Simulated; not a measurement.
**BO+ (quintet): one geometry, many settings**

What do other methods and options give for BO+ (quintet) at this geometry, and how long do they take?

The runs use an electronic-structure code, Gaussian basis; the settings change from run to run.

16 further runs of the same task are left out: 2 for a known fault of the program, 4 that didn't finish, 10 set aside as unsound or not needed.

### Step 1. The geometry

The geometry is a PBE0/def2-TZVP stationary point (not a proven minimum) of the parent state, kept for this charge and spin.

2 atoms, charge 1, spin multiplicity 5.

Atoms are counted from 1 here; the program's logs count them from 0.

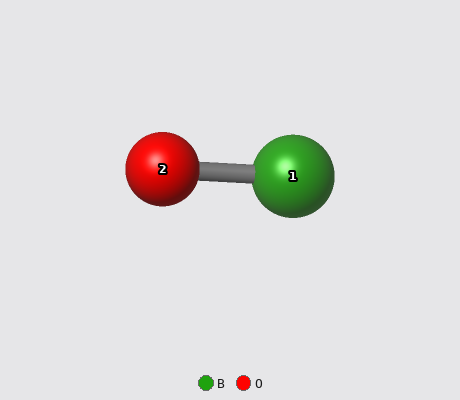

The structure; boron green, oxygen red; atoms are numbered from 1 in the order of the file.

### Step 2. HF/6-31G

in.yaml

```yaml
crystal:
  periodic: [false, false, false]
  atoms:
    - {symbol: B, position_ang: [0.000000, 0.000000, 0.000000]}
    - {symbol: O, position_ang: [0.000000, 0.000000, 1.403204]}
basis:
  gaussian: {orbitals: 6-31G}
total_charge: 1
magnetization: {spin_polarized: true, initial_magnetization: 4}
hamiltonian: {xc: hf}
output: {forces: true, orbitals: {seedname: orbitals}}
```

On the command line:

```
$ dft run in.yaml --threads 1 --pin off --events-out ev --progress --plain --max-ram 2393MiB
```

The program printed:

```text
Functional definition: HF
  name "HF"
  cite "Fock, Z. Phys. 61, 126 (1930) doi:10.1007/BF01340294"
  parent pbe
  exchange = exact_x
  correlation = 0
201 factors; integrals over basis functions are off by at most 1.3e-4 eV
mean field evaluation 1: about -2690.1528 eV, gradient 9.6e0 eV
mean field evaluation 2: about -2690.1901 eV, gradient 9.5e0 eV
mean field evaluation 4: about -2691.1762 eV, gradient 1.5e0 eV
mean field evaluation 8: about -2691.2146 eV, gradient 3.6e-4 eV
mean field -2691.21462818 eV, -98.9003134147 hartree, gradient 1.8e-5 eV, S^2 6.005591; 0 other end points of the search recorded, 0 dependent functions left out
the calculation of the forces begins
reference -2691.21462818 eV, -98.9003134147 hartree; 8, 4 occupied and 10, 14 virtual orbitals, 201 factors
Total energy: -2691.21462818 eV, -98.9003134147 hartree
Atom 0 at     0.000000     0.000000     0.000000 Å, force     0.000000     0.000000    -8.404661 eV/Å
Atom 1 at     0.000000     0.000000     1.403204 Å, force    -0.000000    -0.000000     8.404661 eV/Å
Dipole moment:    -0.000000     0.000000    -0.168745 e Å
```

Wall time 0.12 s (1 thread of Arm Neoverse V1, shared host).

From the report: ⟨S²⟩ of the determinant 6.006 (pure quintet: 6.00).

### Step 3. NEVPT4(SD)(6,7)/6-31G*

in.yaml

```yaml
crystal:
  periodic: [false, false, false]
  atoms:
    - {symbol: B, position_ang: [0.000000, 0.000000, 0.000000]}
    - {symbol: O, position_ang: [0.000000, 0.000000, 1.403204]}
basis:
  gaussian: {orbitals: "6-31G*"}
total_charge: 1
magnetization: {spin_polarized: false, initial_magnetization: 4}
correlation: {method: fic_nevpt4_sd, electrons: outside_noble_gas, active_space: {window: {electrons: 6, orbitals: 7}, states: [{multiplicity: 5, weights: [1, 0.5, 1]}]}}
```

The command is unchanged.

The program printed:

```text
Functional definition: HF
  name "HF"
  cite "Fock, Z. Phys. 61, 126 (1930) doi:10.1007/BF01340294"
  parent pbe
  exchange = exact_x
  correlation = 0
461 factors; integrals over basis functions are off by at most 1.5e-7 eV
mean field evaluation 1: about -2690.8971 eV, gradient 1.2e1 eV
mean field evaluation 2: about -2690.9012 eV, gradient 1.2e1 eV
mean field evaluation 4: about -2691.9464 eV, gradient 5.3e-1 eV
mean field evaluation 8: about -2691.9485 eV, gradient 5.4e-5 eV
mean field evaluation 16: about -2691.9485 eV, gradient 1.7e-3 eV
mean field -2691.94852016 eV, -98.9272834475 hartree, gradient 8.4e-6 eV, S^2 6.000000; 2 other end points of the search recorded, 0 dependent functions left out
reference -2691.94852016 eV, -98.9272834475 hartree; 8, 4 occupied and 22, 26 virtual orbitals, 461 factors
state -2692.34064030 eV, -98.9416935969 hartree
state -2692.28791632 eV, -98.9397560264 hartree
state -2689.88394564 eV, -98.8514117333 hartree
state -2692.34064030 eV, -98.9416935969 hartree; corrected -2695.67940693 eV, -99.0643910077 hartree
state -2692.28791632 eV, -98.9397560264 hartree; corrected -2695.68125736 eV, -99.0644590096 hartree
state -2689.88394564 eV, -98.8514117333 hartree; corrected -2693.57875137 eV, -98.9871933397 hartree
Total energy: -2694.83951480 eV, -99.0335255409 hartree
```

Run time: 1.9 s. Hardware: 1 thread of Arm Neoverse V1, shared host.

From the report: 36 determinants; active occupations (of the averaged states) 1.60, 1.23, 1.16, 0.99, 0.65, 0.37, 0.01.

### Step 4. BCCD on UHF/STO-3G

in.yaml

```yaml
crystal:
  periodic: [false, false, false]
  atoms:
    - {symbol: B, position_ang: [0.000000, 0.000000, 0.000000]}
    - {symbol: O, position_ang: [0.000000, 0.000000, 1.403204]}
basis:
  gaussian: {orbitals: STO-3G, fitting: {mean_field: def2-universal-jkfit}}
total_charge: 1
magnetization: {spin_polarized: true, initial_magnetization: 4}
hamiltonian: {pseudopotentials: {relativity: scalar}}
correlation: {method: bccd, electrons: valence}
output: {forces: true}
```

Launched as before.

The program printed:

```text
Functional definition: HF
  name "HF"
  cite "Fock, Z. Phys. 61, 126 (1930) doi:10.1007/BF01340294"
  parent pbe
  exchange = exact_x
  correlation = 0
152 factors; integrals over basis functions are off by at most 5.1e-3 eV
mean field evaluation 1: about -2658.8308 eV, gradient 7.7e0 eV
mean field evaluation 2: about -2659.6824 eV, gradient 3.6e0 eV
mean field evaluation 4: about -2659.9295 eV, gradient 3.3e-1 eV
mean field evaluation 8: about -2658.8308 eV, gradient 7.7e0 eV
mean field evaluation 16: about -2659.9310 eV, gradient 3.9e-7 eV
mean field evaluation 32: about -2657.6023 eV, gradient 1.7e-1 eV
mean field evaluation 64: about -2657.6026 eV, gradient 1.3e-2 eV
mean field -2659.93100231 eV, -97.7506613689 hartree, gradient 1.4e-6 eV, S^2 6.002773; 4 other end points of the search recorded, 0 dependent functions left out
determinant -2659.93100231 eV, -97.7506613689 hartree, with singles and doubles -2660.39922459 eV, -97.7678682204 hartree
determinant -2657.60260130 eV, -97.6650942102 hartree, with singles and doubles -2658.02901785 eV, -97.6807647292 hartree
determinant -2657.28381584 eV, -97.6533790605 hartree, with singles and doubles -2657.62145251 eV, -97.6657869791 hartree
2 core orbitals not correlated: weight in the atoms' cores, before any rotation towards them, 1.000 or more for the frozen orbitals, at most 0.000 for the correlated occupied ones
reference -2659.93100231 eV, -97.7506613689 hartree; 6, 2 occupied and 2, 6 virtual orbitals, 152 factors
second order -0.29889050 eV of doubles, -0.00000000 eV of singles
cycle   1  -0.46757633 eV  change    6.5e-4 eV  update   1.5e-3
cycle   2  -0.46678902 eV  change    7.9e-4 eV  update   3.8e-4
cycle   3  -0.46649965 eV  change    2.9e-4 eV  update   1.5e-4
cycle   4  -0.46645544 eV  change    4.4e-5 eV  update   7.0e-5
cycle   5  -0.46649551 eV  change   -4.0e-5 eV  update   3.5e-5
cycle   6  -0.46651569 eV  change   -2.0e-5 eV  update   1.4e-5
cycle   7  -0.46652002 eV  change   -4.3e-6 eV  update   4.8e-6
cycle   8  -0.46652037 eV  change   -3.6e-7 eV  update   1.2e-6
the calculation of the forces begins
Total energy: -2660.39752268 eV, -97.7678056763 hartree
Relativity: scalar
Atom 0 at     0.000000     0.000000     0.000000 Å, force    -0.000000    -0.000000   -10.136409 eV/Å
Atom 1 at     0.000000     0.000000     1.403204 Å, force     0.000000     0.000000    10.136409 eV/Å
Dipole moment:    -0.000000     0.000000    -0.133539 e Å
```

Run time: 0.33 s. Hardware: 1 thread of Arm Neoverse V1, shared host.

From the report: ⟨S²⟩ of the determinant 6.003 (pure quintet: 6.00); correlation -0.4665 eV; largest double amplitude 0.04.

### Step 5. MP2 on UHF/6-31++G**

in.yaml

```yaml
crystal:
  periodic: [false, false, false]
  atoms:
    - {symbol: B, position_ang: [0.000000, 0.000000, 0.000000]}
    - {symbol: O, position_ang: [0.000000, 0.000000, 1.403204]}
basis:
  gaussian: {orbitals: "6-31++G**"}
total_charge: 1
magnetization: {spin_polarized: true, initial_magnetization: 4}
correlation: {method: mp2, electrons: valence}
scf: {lower_state_search: light}
```

Launched as before.

The program printed:

```text
Functional definition: HF
  name "HF"
  cite "Fock, Z. Phys. 61, 126 (1930) doi:10.1007/BF01340294"
  parent pbe
  exchange = exact_x
  correlation = 0
330 factors; integrals over basis functions are off by at most 1.1e-3 eV
mean field evaluation 1: about -2690.7425 eV, gradient 1.3e1 eV
mean field evaluation 2: about -2690.7557 eV, gradient 1.3e1 eV
mean field evaluation 4: about -2692.1016 eV, gradient 1.9e0 eV
mean field evaluation 8: about -2692.1540 eV, gradient 4.4e-4 eV
mean field evaluation 16: about -2692.1540 eV, gradient 1.8e-5 eV
mean field -2692.15403350 eV, -98.9348359237 hartree, gradient 2.8e-6 eV, S^2 6.007954; 2 other end points of the search recorded, 0 dependent functions left out
2 core orbitals not correlated: weight in the atoms' cores, before any rotation towards them, 1.000 or more for the frozen orbitals, at most 0.000 for the correlated occupied ones
reference -2692.15403350 eV, -98.9348359237 hartree; 6, 2 occupied and 30, 34 virtual orbitals, 330 factors
second order -2.98773223 eV of doubles, -0.00000000 eV of singles
Total energy: -2695.14176573 eV, -99.0446330578 hartree
```

Run time: 0.21 s. Hardware: 1 thread of Arm Neoverse V1, shared host.

From the report: ⟨S²⟩ of the determinant 6.008 (pure quintet: 6.00).

### Step 6. NEVPT4(SD)(6,5)/cc-pVDZ

in.yaml

```yaml
crystal:
  periodic: [false, false, false]
  atoms:
    - {symbol: B, position_ang: [0.000000, 0.000000, 0.000000]}
    - {symbol: O, position_ang: [0.000000, 0.000000, 1.403204]}
basis:
  gaussian: {orbitals: cc-pVDZ, point_charges: [{charge: -0.50, position_ang: [3.376, 0.774, -0.148]}]}
total_charge: 1
magnetization: {spin_polarized: false, initial_magnetization: 4}
hamiltonian: {pseudopotentials: {relativity: scalar}}
correlation: {method: fic_nevpt4_sd, electrons: valence, active_space: {window: {electrons: 6, orbitals: 5}, states: [{multiplicity: 5, weights: [1, 1, 0.5]}]}}
accuracy: high
scf: {lower_state_search: off}
```

Same command.

The program printed:

```text
Functional definition: HF
  name "HF"
  cite "Fock, Z. Phys. 61, 126 (1930) doi:10.1007/BF01340294"
  parent pbe
  exchange = exact_x
  correlation = 0
these checks for a lower state are left out or cut short: stability, starts, cluster_reference, orbital_swaps, neighbouring_geometries, increment
514 factors; integrals over basis functions are off by at most 2.7e-9 eV
mean field evaluation 1: about -2694.5461 eV, gradient 1.1e1 eV
mean field evaluation 2: about -2694.5482 eV, gradient 1.1e1 eV
mean field evaluation 4: about -2695.6554 eV, gradient 5.7e-1 eV
mean field evaluation 8: about -2695.6572 eV, gradient 5.3e-4 eV
mean field -2695.65723505 eV, -99.0635762060 hartree, gradient 7.9e-8 eV, S^2 6.000000; 0 other end points of the search recorded, 0 dependent functions left out
reference -2695.65723505 eV, -99.0635762060 hartree; 8, 4 occupied and 20, 24 virtual orbitals, 514 factors
state -2695.58661457 eV, -99.0609809512 hartree
state -2693.22351022 eV, -98.9741384680 hartree
state -2692.85232246 eV, -98.9604975694 hartree
state -2695.58661457 eV, -99.0609809512 hartree; corrected -2699.48924983 eV, -99.2044001515 hartree
state -2693.22351022 eV, -98.9741384680 hartree; corrected -2697.07469266 eV, -99.1156668123 hartree
state -2692.85232246 eV, -98.9604975694 hartree; corrected -2696.71780885 eV, -99.1025515744 hartree
Total energy: -2697.96913876 eV, -99.1485371004 hartree
Relativity: scalar
Checks for a lower state left out: stability, starts, cluster_reference, orbital_swaps, neighbouring_geometries, increment
```

Run time: 0.57 s. Hardware: 1 thread of Arm Neoverse V1, shared host.

From the report: 5 determinants; active occupations (of the averaged states) 1.40, 1.40, 1.20, 1.00, 1.00.

### Step 7. CCSDT on UHF/6-31G*

in.yaml

```yaml
crystal:
  periodic: [false, false, false]
  atoms:
    - {symbol: B, position_ang: [0.000000, 0.000000, 0.000000]}
    - {symbol: O, position_ang: [0.000000, 0.000000, 1.403204]}
basis:
  gaussian: {orbitals: "6-31G*"}
total_charge: 1
magnetization: {spin_polarized: true, initial_magnetization: 4}
correlation: {method: ccsdt, electrons: outside_noble_gas}
```

Launched as before.

The program printed:

```text
Functional definition: HF
  name "HF"
  cite "Fock, Z. Phys. 61, 126 (1930) doi:10.1007/BF01340294"
  parent pbe
  exchange = exact_x
  correlation = 0
461 factors; integrals over basis functions are off by at most 1.5e-7 eV
mean field evaluation 1: about -2690.8711 eV, gradient 1.2e1 eV
mean field evaluation 2: about -2690.8767 eV, gradient 1.2e1 eV
mean field evaluation 4: about -2692.0806 eV, gradient 1.7e0 eV
mean field evaluation 8: about -2692.1220 eV, gradient 4.2e-4 eV
mean field evaluation 16: about -2692.1103 eV, gradient 1.9e-1 eV
mean field evaluation 32: about -2692.1282 eV, gradient 5.8e-1 eV
mean field evaluation 64: about -2689.3449 eV, gradient 2.4e0 eV
mean field evaluation 96: about -2689.7511 eV, gradient 1.6e0 eV
mean field evaluation 128: about -2689.4207 eV, gradient 5.0e-1 eV
mean field -2692.12202860 eV, -98.9336597652 hartree, gradient 3.3e-6 eV, S^2 6.007619; 4 other end points of the search recorded, 0 dependent functions left out
determinant -2692.12202860 eV, -98.9336597652 hartree, with singles and doubles -2695.65864808 eV, -99.0636281337 hartree
determinant -2689.77747503 eV, -98.8474990109 hartree, with singles and doubles -2693.29271853 eV, -98.9766818265 hartree
determinant -2689.42354635 eV, -98.8344923715 hartree, with singles and doubles -2692.88620120 eV, -98.9617425904 hartree
2 core orbitals not correlated: weight in the atoms' cores, before any rotation towards them, 1.000 or more for the frozen orbitals, at most 0.000 for the correlated occupied ones
reference -2692.12202860 eV, -98.9336597652 hartree; 6, 2 occupied and 22, 26 virtual orbitals, 461 factors
second order -2.96937169 eV of doubles, -0.00000000 eV of singles
cycle   1  -3.37369760 eV  change   -4.0e-1 eV  update   4.3e-2
cycle   2  -3.55558201 eV  change   -1.8e-1 eV  update   1.7e-2
cycle   3  -3.59606016 eV  change   -4.0e-2 eV  update   8.5e-3
cycle   4  -3.59851334 eV  change   -2.5e-3 eV  update   3.9e-3
cycle   5  -3.59848282 eV  change    3.1e-5 eV  update   1.9e-3
cycle   6  -3.59905591 eV  change   -5.7e-4 eV  update   1.0e-3
cycle   7  -3.59956406 eV  change   -5.1e-4 eV  update   5.3e-4
cycle   8  -3.59964145 eV  change   -7.7e-5 eV  update   2.2e-4
cycle   9  -3.59956229 eV  change    7.9e-5 eV  update   7.9e-5
cycle  10  -3.59956053 eV  change    1.8e-6 eV  update   3.4e-5
cycle  11  -3.59957571 eV  change   -1.5e-5 eV  update   1.5e-5
cycle  12  -3.59957458 eV  change    1.1e-6 eV  update   7.6e-6
cycle  13  -3.59957707 eV  change   -2.5e-6 eV  update   4.0e-6
cycle  14  -3.59957522 eV  change    1.8e-6 eV  update   2.2e-6
cycle  15  -3.59957428 eV  change    9.4e-7 eV  update   1.0e-6
cycle  16  -3.59957427 eV  change    9.7e-9 eV  update   3.9e-7
Total energy: -2695.72160287 eV, -99.0659416798 hartree
```

Wall time 2.4 s (1 thread of Arm Neoverse V1, shared host).

From the report: ⟨S²⟩ of the determinant 6.008 (pure quintet: 6.00); correlation -3.5996 eV; T1 0.010; largest double amplitude 0.03.

### Step 8. CASSCF(6,9)/6-31G

in.yaml

```yaml
crystal:
  periodic: [false, false, false]
  atoms:
    - {symbol: B, position_ang: [0.000000, 0.000000, 0.000000]}
    - {symbol: O, position_ang: [0.000000, 0.000000, 1.403204]}
basis:
  gaussian: {orbitals: 6-31G}
total_charge: 1
magnetization: {spin_polarized: false, initial_magnetization: 4}
correlation: {active_space: {window: {electrons: 6, orbitals: 9}}}
output: {forces: true}
```

The command is unchanged.

The program printed:

```text
Functional definition: HF
  name "HF"
  cite "Fock, Z. Phys. 61, 126 (1930) doi:10.1007/BF01340294"
  parent pbe
  exchange = exact_x
  correlation = 0
201 factors; integrals over basis functions are off by at most 1.3e-4 eV
mean field evaluation 1: about -2690.1161 eV, gradient 1.0e1 eV
mean field evaluation 2: about -2690.1352 eV, gradient 1.0e1 eV
mean field evaluation 4: about -2691.1160 eV, gradient 4.7e-1 eV
mean field evaluation 8: about -2691.1164 eV, gradient 1.2e-4 eV
mean field evaluation 16: about -2691.1257 eV, gradient 5.9e-3 eV
mean field -2691.11644508 eV, -98.8967052523 hartree, gradient 2.3e-6 eV, S^2 6.000000; 2 other end points of the search recorded, 0 dependent functions left out
reference -2691.11644508 eV, -98.8967052523 hartree; 8, 4 occupied and 10, 14 virtual orbitals, 201 factors
state -2692.15495320 eV, -98.9348697221 hartree
the orbitals are reached from a further start. From the first start the search ends at -2692.15149982 eV, -98.9347428125 hartree
the calculation of the forces begins
Total energy: -2692.15495320 eV, -98.9348697221 hartree
Atom 0 at     0.000000     0.000000     0.000000 Å, force    -0.000000     0.000000    -9.041642 eV/Å
Atom 1 at     0.000000     0.000000     1.403204 Å, force     0.000000    -0.000000     9.041642 eV/Å
Dipole moment:    -0.000000    -0.000000    -0.136445 e Å
```

It took 3.1 s on 1 thread of Arm Neoverse V1, shared host.

From the report: 1,134 determinants; active occupations 1.98, 1.00, 1.00, 1.00, 1.00, 0.02, 0.01, 0.00, 0.00.

### Step 9. MP2 on ROHF/6-31G

Changes to in.yaml since step 8:

```diff
@@ -9,3 +9,4 @@
 magnetization: {spin_polarized: false, initial_magnetization: 4}
-correlation: {active_space: {window: {electrons: 6, orbitals: 9}}}
+correlation: {method: mp2, electrons: all}
+accuracy: high
 output: {forces: true}
```

The command is unchanged.

The program printed:

```text
Functional definition: HF
  name "HF"
  cite "Fock, Z. Phys. 61, 126 (1930) doi:10.1007/BF01340294"
  parent pbe
  exchange = exact_x
  correlation = 0
355 factors; integrals over basis functions are off by at most 3.2e-9 eV
mean field evaluation 1: about -2690.1161 eV, gradient 1.0e1 eV
mean field evaluation 2: about -2690.1353 eV, gradient 1.0e1 eV
mean field evaluation 4: about -2691.1161 eV, gradient 4.7e-1 eV
mean field evaluation 8: about -2691.1166 eV, gradient 1.2e-4 eV
mean field evaluation 16: about -2690.0529 eV, gradient 8.6e0 eV
mean field evaluation 32: about -2691.1166 eV, gradient 1.1e-8 eV
mean field -2691.11657248 eV, -98.8967099344 hartree, gradient 1.1e-8 eV, S^2 6.000000; 2 other end points of the search recorded, 0 dependent functions left out
reference -2691.11657248 eV, -98.8967099344 hartree; 8, 4 occupied and 10, 14 virtual orbitals, 355 factors
second order -1.62453758 eV of doubles, -0.06262934 eV of singles
the calculation of the forces begins
Total energy: -2692.80373941 eV, -98.9587121752 hartree
Atom 0 at     0.000000     0.000000     0.000000 Å, force    -0.000000     0.000000    -8.829103 eV/Å
Atom 1 at     0.000000     0.000000     1.403204 Å, force     0.000000    -0.000000     8.829103 eV/Å
Dipole moment:    -0.000000    -0.000000    -0.145662 e Å
```

It took 0.27 s on 1 thread of Arm Neoverse V1, shared host.

### Step 10. BCCD(T) on ROHF/aug-cc-pVDZ

in.yaml

```yaml
crystal:
  periodic: [false, false, false]
  atoms:
    - {symbol: B, position_ang: [0.000000, 0.000000, 0.000000]}
    - {symbol: O, position_ang: [0.000000, 0.000000, 1.403204]}
basis:
  gaussian: {orbitals: aug-cc-pVDZ}
total_charge: 1
magnetization: {spin_polarized: false, initial_magnetization: 4}
correlation: {method: bccd_t, electrons: all, diis_vectors: 2}
scf: {lower_state_search: off}
```

The command is unchanged.

The program printed:

```text
Functional definition: HF
  name "HF"
  cite "Fock, Z. Phys. 61, 126 (1930) doi:10.1007/BF01340294"
  parent pbe
  exchange = exact_x
  correlation = 0
these checks for a lower state are left out or cut short: stability, starts, cluster_reference, orbital_swaps, neighbouring_geometries, increment
449 factors; integrals over basis functions are off by at most 1.1e-3 eV
mean field evaluation 1: about -2691.0247 eV, gradient 1.1e1 eV
mean field evaluation 2: about -2691.0264 eV, gradient 1.1e1 eV
mean field evaluation 4: about -2692.1714 eV, gradient 1.1e0 eV
mean field evaluation 8: about -2692.1852 eV, gradient 1.1e-4 eV
mean field -2692.18519611 eV, -98.9359811284 hartree, gradient 2.6e-6 eV, S^2 6.000000; 0 other end points of the search recorded, 0 dependent functions left out
reference -2692.18519611 eV, -98.9359811284 hartree; 8, 4 occupied and 38, 42 virtual orbitals, 449 factors
second order -3.39687958 eV of doubles, -0.12720673 eV of singles
cycle   1  -3.95744667 eV  change   -4.3e-1 eV  update   4.0e-2
cycle   2  -4.08547805 eV  change   -1.3e-1 eV  update   1.6e-2
cycle   3  -4.10135453 eV  change   -1.6e-2 eV  update   6.4e-3
cycle   4  -4.10136237 eV  change   -7.8e-6 eV  update   2.5e-3
cycle   5  -4.10100085 eV  change    3.6e-4 eV  update   1.2e-3
cycle   6  -4.10084479 eV  change    1.6e-4 eV  update   5.0e-4
cycle   7  -4.10051318 eV  change    3.3e-4 eV  update   2.7e-4
cycle   8  -4.10050837 eV  change    4.8e-6 eV  update   1.2e-4
cycle   9  -4.10048685 eV  change    2.2e-5 eV  update   5.1e-5
cycle  10  -4.10048588 eV  change    9.7e-7 eV  update   2.8e-5
cycle  11  -4.10047698 eV  change    8.9e-6 eV  update   1.2e-5
cycle  12  -4.10047257 eV  change    4.4e-6 eV  update   7.7e-6
perturbative correction -0.07115613 eV, -0.0026149394 hartree
Total energy: -2696.35682481 eV, -99.0892856554 hartree
Checks for a lower state left out: stability, starts, cluster_reference, orbital_swaps, neighbouring_geometries, increment
```

It took 1.6 s on 1 thread of Arm Neoverse V1, shared host.

From the report: correlation -4.1716 eV; largest double amplitude 0.03.

### Step 11. All runs side by side

```csv
level,correlated,functions,energy (eV),time
HF/6-31G,,18,-2691.2146,0.12 s
"NEVPT4(SD)(6,7)/6-31G* (mean of several states)",outside noble gas,30,-2694.8395,1.9 s
BCCD on UHF/STO-3G (relativity set),valence,10,-2660.3975,0.33 s
MP2 on UHF/6-31++G**,valence,38,-2695.1418,0.21 s
"NEVPT4(SD)(6,5)/cc-pVDZ (mean of several states, beside a point charge, relativity set)",valence,28,-2697.9691,0.57 s
CCSDT on UHF/6-31G*,outside noble gas,30,-2695.7216,2.4 s
"CASSCF(6,9)/6-31G",,18,-2692.1550,3.1 s
MP2 on ROHF/6-31G,all,18,-2692.8037,0.27 s
BCCD(T) on ROHF/aug-cc-pVDZ,all,46,-2696.3568,1.6 s
```

### Step 12. Outcome

| quantity | value |
| --- | --- |
| runs | 9 |
| quickest | HF/6-31G, 0.12 s |
| slowest | CASSCF(6,9)/6-31G, 3.1 s |

What this shows: Total energies in different bases, with other cores or another treatment of relativity can't be set against each other. CASSCF(6,9)/6-31G took 26 times as long as HF/6-31G; the jobs differ in more than the method.
